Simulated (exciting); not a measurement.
# The Se K absorption edge of SnSe, electron and core hole interacting

SnSe, cubic, space group Fm3̄m (No. 225), with a = 6.020 Å. The absorbing Se atom has six Sn at 3.01 Å as nearest neighbours. The all-electron program exciting solved the Bethe–Salpeter equation for the Se K edge on LDA bands, with 21 empty bands on 5 × 5 × 5 k-points and a Lorentzian half width of 1.17 eV. The curves differ in how much of the interaction between the excited electron and the core hole they keep.

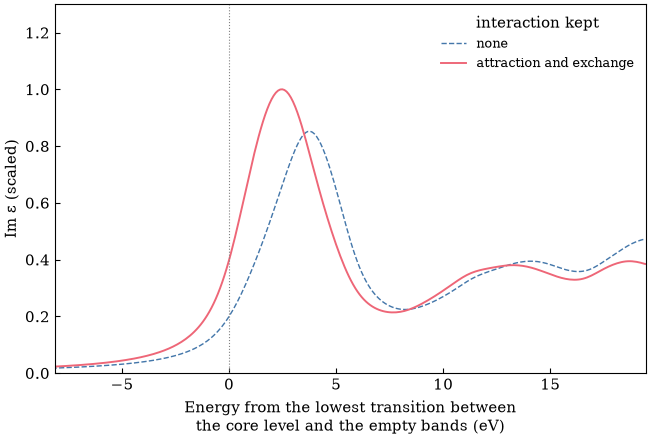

In the range drawn the curve without any interaction is highest at 3.7 eV, the one with the full interaction at 2.5 eV. Of the absorption drawn, the part below 3 eV rises from 21 to 34 %: the attraction between the electron and the hole moves weight down. The first bright line lies within 0.1 eV of the plot's zero. On 125 k-points such energies aren't converged. Leaving out the exchange part of the interaction changes the curve by at most 1 % of its height. With 125 k-points the small features at higher energy aren't all real. The computed onset is no measured edge energy, so only energy differences are shown.

Wall times in the study that this comes from, which may hold more runs than are used here (exciting, LDA, LAPW, SnSe, 2 atoms), on shared hosts:

| run | k-mesh | empty bands | hardware | runs | wall time |
| --- | --- | --- | --- | --- | --- |
| SCF | 4×4×4 | – | 2 MPI ranks of Arm Neoverse V2 | 2 | 15 to 16 s each |
| core-level BSE | 5×5×5 | 21 | 2 MPI ranks of Arm Neoverse V2 | 1 | 33 min |
| independent-particle core spectrum, from stored matrix elements | 5×5×5 | 21 | 2 threads of Arm Neoverse V2 | 1 | 3 s |
| core-level BSE without exchange, from stored matrix elements | 5×5×5 | 21 | 2 threads of Arm Neoverse V2 | 1 | 1.8 min |

Each time is that of one step. Some steps read the files of earlier runs, which need not all be listed here.
